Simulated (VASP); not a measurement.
Ta: geometry relaxation (part 1 of 2)

The run: geometry relaxation of Ta (Fm-3m, 1 atom in the cell). Method and program: Kohn-Sham DFT of a periodic cell, LDA, VASP PAW LDA potentials, recommended, no spin polarisation (VASP 6.6.1).

The structure derives from an entry of the Crystallography Open Database.

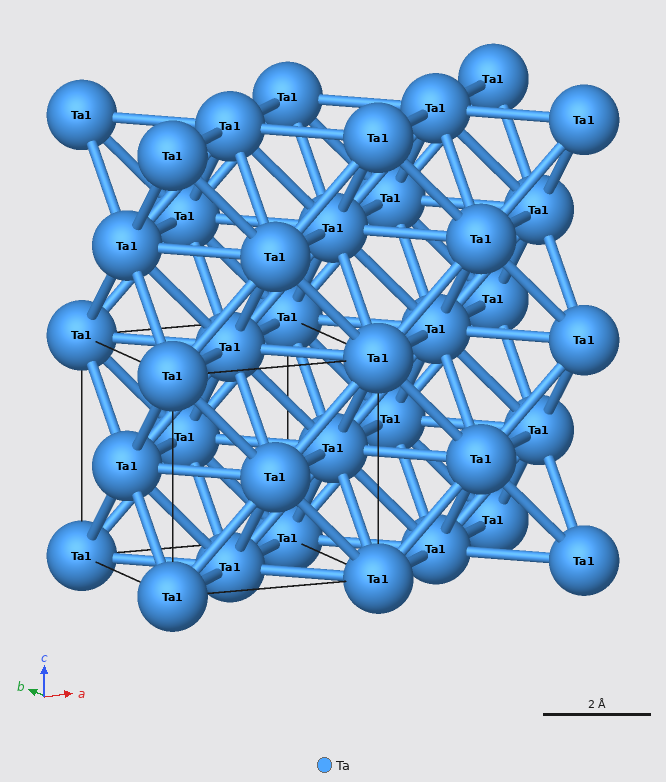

Figure 1. The starting structure (ball-and-stick view of the cell 4 times as large as that of the calculation, set on its symmetry axes, repeated 2 × 1 × 2, seen slightly off an axis; atoms are numbered from 1 in the order of the input). An atom can appear more than once, as a periodic image.

### INCAR
```
ALGO = Normal
EDIFF = 1E-6
EDIFFG = -0.02
ENCUT = 600
IBRION = 2
ISIF = 3
ISMEAR = -1
LASPH = T
LCHARG = F
LREAL = F
LWAVE = F
NELM = 100
NSW = 40
PREC = Accurate
SIGMA = 0.05
```

### KPOINTS
```
k-points
0
Gamma
  10 10 10
```

### POSCAR
```
Ta
1.0
    0.0000000000      2.1100000000      2.1100000000
    2.1100000000      0.0000000000      2.1100000000
    2.1100000000      2.1100000000      0.0000000000
Ta
1
Direct
    0.0000000000      0.0000000000      0.0000000000
```

Command:
```bash
cat potpaw_LDA.64/Ta_pv/POTCAR > POTCAR
mpirun -np 1 vasp_std > vasp.out
```

### OSZICAR
```
N       E                     dE             d eps       ncg     rms          rms(c)
DAV:   1     0.492353930043E+02    0.49235E+02   -0.71327E+03   846   0.129E+03
DAV:   2    -0.124329147310E+02   -0.61668E+02   -0.60554E+02  1142   0.257E+02
DAV:   3    -0.130636176654E+02   -0.63070E+00   -0.62678E+00   972   0.265E+01
DAV:   4    -0.130676598438E+02   -0.40422E-02   -0.40378E-02  1019   0.183E+00
DAV:   5    -0.130676871291E+02   -0.27285E-04   -0.27285E-04   955   0.117E-01    0.122E+01
DAV:   6    -0.126450083323E+02    0.42268E+00   -0.48702E-01   874   0.793E+00    0.563E+00
DAV:   7    -0.125197332173E+02    0.12528E+00   -0.36519E-01   898   0.639E+00    0.319E-01
DAV:   8    -0.125172423571E+02    0.24909E-02   -0.36250E-03   891   0.866E-01    0.987E-02
DAV:   9    -0.125171862898E+02    0.56067E-04   -0.11806E-04   936   0.106E-01    0.257E-02
DAV:  10    -0.125171863169E+02   -0.27093E-07   -0.47452E-06   934   0.273E-02
   1 F= -.12517186E+02 E0= -.12513494E+02  d E =-.125172E+02
       N       E                     dE             d eps       ncg     rms          rms(c)
DAV:   1    -0.145796389821E+02   -0.20625E+01   -0.70243E+01   858   0.117E+02    0.144E+01
DAV:   2    -0.127777192482E+02    0.18019E+01   -0.22506E+00   861   0.215E+01    0.490E+00
DAV:   3    -0.123196723104E+02    0.45805E+00   -0.13804E+00   896   0.158E+01    0.220E+00
DAV:   4    -0.123256860255E+02   -0.60137E-02   -0.18769E-02   945   0.150E+00    0.306E-01
DAV:   5    -0.123252790133E+02    0.40701E-03   -0.23528E-03   895   0.625E-01    0.121E-01
DAV:   6    -0.123252897652E+02   -0.10752E-04   -0.34021E-05   899   0.744E-02    0.218E-02
DAV:   7    -0.123252890382E+02    0.72702E-06   -0.85972E-07   728   0.912E-03
   2 F= -.12325289E+02 E0= -.12322380E+02  d E =0.191897E+00
       N       E                     dE             d eps       ncg     rms          rms(c)
DAV:   1    -0.137012745903E+02   -0.13760E+01   -0.40938E+01   860   0.987E+01    0.957E+00
DAV:   2    -0.127550005761E+02    0.94627E+00   -0.14186E+00   862   0.145E+01    0.331E+00
DAV:   3    -0.125503386826E+02    0.20466E+00   -0.68620E-01   885   0.997E+00    0.108E+00
DAV:   4    -0.125534882816E+02   -0.31496E-02   -0.72816E-03   917   0.925E-01    0.176E-01
DAV:   5    -0.125536471147E+02   -0.15883E-03   -0.43017E-04   943   0.231E-01    0.836E-02
DAV:   6    -0.125536600497E+02   -0.12935E-04   -0.89624E-06   894   0.293E-02    0.305E-03
DAV:   7    -0.125536601028E+02   -0.53028E-07   -0.12564E-07   484   0.352E-03
   3 F= -.12553660E+02 E0= -.12549877E+02  d E =-.364738E-01
       N       E                     dE             d eps       ncg     rms          rms(c)
DAV:   1    -0.125540438660E+02   -0.38382E-03   -0.10303E-02   859   0.149E+00    0.154E-01
DAV:   2    -0.125537913436E+02    0.25252E-03   -0.35378E-04   859   0.241E-01    0.517E-02
DAV:   3    -0.125537342377E+02    0.57106E-04   -0.18725E-04   893   0.169E-01    0.207E-02
DAV:   4    -0.125537350329E+02   -0.79519E-06   -0.21401E-06   878   0.159E-02
   4 F= -.12553735E+02 E0= -.12549939E+02  d E =-.365487E-01
```

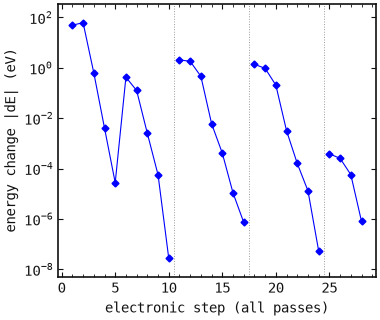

Figure 2. Convergence of the self-consistent field: energy change |dE| against the electronic step. Each stretch between dotted lines is the SCF of one geometry step of a relaxation. The 4 ionic steps take 4 to 10 electronic steps each. The density is held fixed in the first few steps, and dE rises again when its update begins.

### Parts of OUTCAR
```
EDIFF = 1E-6
   EDIFFG = -0.02
   ENCUT = 600
   IBRION = 2
   ISIF = 3
   ISMEAR = -1
   LASPH = T
   LREAL = F
   NELM = 100
   NSW = 40
   PREC = Accurate

 ion  position               nearest neighbor table
   1  0.000  0.000  0.000-

  LATTYP: Found a face centered cubic cell.
 ALAT       =     4.2200000000

  Lattice vectors:

 A1 = (   0.0000000000,   2.1100000000,   2.1100000000)
 A2 = (   2.1100000000,   0.0000000000,   2.1100000000)
 A3 = (   2.1100000000,   2.1100000000,   0.0000000000)

Analysis of symmetry for initial positions (statically):
=====================================================================
 Subroutine PRICEL returns:
 Original cell was already a primitive cell.

 Routine SETGRP: Setting up the symmetry group for a
 face centered cubic supercell.

 Subroutine GETGRP returns: Found 48 space group operations
 (whereof 48 operations were pure point group operations)
 out of a pool of 48 trial point group operations.

The static configuration has the point symmetry O_h .

Analysis of symmetry for dynamics (positions and initial velocities):
=====================================================================
 Subroutine PRICEL returns:
 Original cell was already a primitive cell.

 Routine SETGRP: Setting up the symmetry group for a
 face centered cubic supercell.

 Subroutine GETGRP returns: Found 48 space group operations
 (whereof 48 operations were pure point group operations)
 out of a pool of 48 trial point group operations.

The dynamic configuration has the point symmetry O_h .

 Subroutine INISYM returns: Found 48 space group operations
 (whereof 48 operations are pure point group operations),
 and found     1 'primitive' translations

----------------------------------------------------------------------------------------

                                     Primitive cell

  volume of cell :      18.7879

  direct lattice vectors                    reciprocal lattice vectors
     0.000000000  2.110000000  2.110000000    -0.236966825  0.236966825  0.236966825
     2.110000000  0.000000000  2.110000000     0.236966825 -0.236966825  0.236966825
     2.110000000  2.110000000  0.000000000     0.236966825  0.236966825 -0.236966825

  length of vectors
     2.983990617  2.983990617  2.983990617     0.410438580  0.410438580  0.410438580

  position of ions in fractional coordinates (direct lattice)
     0.000000000  0.000000000  0.000000000

  ion indices of the primitive-cell ions
   primitive index   ion index
                 1           1

----------------------------------------------------------------------------------------

 KPOINTS: k-points

Automatic generation of k-mesh.
 Grid dimensions read from file:
 generate k-points for:   10   10   10

 Generating k-lattice:

  Cartesian coordinates                     Fractional coordinates (reciprocal lattice)
    -0.023696682  0.023696682  0.023696682     0.100000000  0.000000000  0.000000000
     0.023696682 -0.023696682  0.023696682     0.000000000  0.100000000  0.000000000
     0.023696682  0.023696682 -0.023696682     0.000000000  0.000000000  0.100000000

  Length of vectors
     0.041043858  0.041043858  0.041043858

  Shift w.r.t. Gamma in fractional coordinates (k-lattice)
     0.000000000  0.000000000  0.000000000

 Subroutine IBZKPT returns following result:
 ===========================================

 Found     47 irreducible k-points:

 Following reciprocal coordinates:
            Coordinates               Weight
  0.000000  0.000000  0.000000      1.000000
  0.100000  0.000000  0.000000      8.000000
  0.200000  0.000000  0.000000      8.000000
  0.300000  0.000000  0.000000      8.000000
  0.400000  0.000000  0.000000      8.000000
  0.500000  0.000000  0.000000      4.000000
  0.100000  0.100000  0.000000      6.000000
  0.200000  0.100000  0.000000     24.000000
  0.300000  0.100000  0.000000     24.000000
  0.400000  0.100000  0.000000     24.000000
  0.500000  0.100000  0.000000     24.000000
 -0.400000  0.100000  0.000000     24.000000
 -0.300000  0.100000  0.000000     24.000000
 -0.200000  0.100000  0.000000     24.000000
 -0.100000  0.100000  0.000000     12.000000
  0.200000  0.200000  0.000000      6.000000
  0.300000  0.200000  0.000000     24.000000
  0.400000  0.200000  0.000000     24.000000
  0.500000  0.200000  0.000000     24.000000
 -0.400000  0.200000  0.000000     24.000000
 -0.300000  0.200000  0.000000     24.000000
 -0.200000  0.200000  0.000000     12.000000
  0.300000  0.300000  0.000000      6.000000
  0.400000  0.300000  0.000000     24.000000
 [... further k-points ...]
   k-points           NKPTS =     47   k-points in BZ     NKDIM =     47   number of bands    NBANDS=      9
   number of dos      NEDOS =    301   number of ions     NIONS =      1
   total plane-waves  NPLWV =  13824
   dimension x,y,z NGX =    24 NGY =   24 NGZ =   24
   dimension x,y,z NGXF=    48 NGYF=   48 NGZF=   48
   ions per type =               1
   NGX,Y,Z   is equivalent  to a cutoff of  13.37, 13.37, 13.37 a.u.
   NGXF,Y,Z  is equivalent  to a cutoff of  26.74, 26.74, 26.74 a.u.
 SYSTEM =  unknown system
   PREC   = accura    normal or accurate (medium, high low for compatibility)
   ISTART =      0    job   : 0-new  1-cont  2-samecut
   ICHARG =      2    charge: 1-file 2-atom 10-const
   ISPIN  =      1    spin polarized calculation?
   LNONCOLLINEAR =      F non collinear calculations
   LSORBIT =      F    spin-orbit coupling
   LASPH  =      T    aspherical Exc in radial PAW
   ENCUT  =  600.0 eV  44.10 Ry    6.64 a.u.   5.96  5.96  5.96*2*pi/ulx,y,z
   NELM   =    100;   NELMIN=  2; NELMDL= -5     # of ELM steps
   EDIFF  = 0.1E-05   stopping-criterion for ELM
   LREAL  =      F    real-space projection
   EDIFFG = -.2E-01   stopping-criterion for IOM
   NSW    =     40    number of steps for IOM
   IBRION =      2    ionic relax: 0-MD 1-quasi-New 2-CG
   NFREE  =      1    steps in history (QN), initial steepest desc. (CG)
   ISIF   =      3    stress and relaxation
   ISYM   =      2    0-nonsym 1-usesym 2-fastsym
   POTIM  = 0.5000    time-step for ionic-motion
   TEBEG  =    0.0;   TEEND  =   0.0 temperature during run
   PSTRESS=    0.0 pullay stress
   NELECT =      11.0000    total number of electrons
   NUPDOWN=      -1.0000    fix difference up-down
   EMIN   =  10.00;   EMAX   =-10.00  energy-range for DOS
   EFERMI =   0.00;   METHOD = LEGACY
   ISMEAR =    -1;   SIGMA  =   0.05  broadening in eV -4-tet -1-fermi 0-gaus
   EFERMI_NEDOS =   21; number of points for ismear=-14 and -15
   IALGO  =     38    algorithm
   IMIX   =      4    mixing-type and parameters
     AMIX     =   0.40;   BMIX     =  1.00
     AMIX_MAG =   1.60;   BMIX_MAG =  1.00
  volume/ion in A,a.u.               =      18.79       126.79
  Fermi-wavevector in a.u.,A,eV,Ry     =   1.369556  2.588086 25.520242  1.875685
  Thomas-Fermi vector in A             =   2.495421
   LORBIT       =      0    0 simple, 1 ext, 2 COOP (PROOUT), +10 PAW based schemes
   GGA     = CA    functional components
   LHFCALC =     F    Hartree Fock is set to
   AEXX    =    0.0000 exact exchange contribution
   IVDW    =     0    specifies the selected vdW correction
   LEPSILON=     F    determine dielectric tensor
   LRPA    =     F    only Hartree local field effects (RPA)
 conjugate gradient relaxation of ions
 non-spin polarized calculation
  energy-cutoff  :      600.00
  volume of cell :       18.79
 maximum number of plane-waves:       636
   NGX = 11   NGY = 11   NGZ = 11

--------------------------------------- Ionic step        1  -------------------------------------------

 number of electron      11.0000001 magnetization

 Free energy of the ion-electron system (eV)
  ---------------------------------------------------
  ext. energy  EPLUGINS =         0.00000000
  ---------------------------------------------------
  free energy    TOTEN  =       -12.51718632 eV

  energy without entropy =      -12.50980159  energy(sigma->0) =      -12.51349396

------------------------ aborting loop because EDIFF is reached ----------------------------------------
```
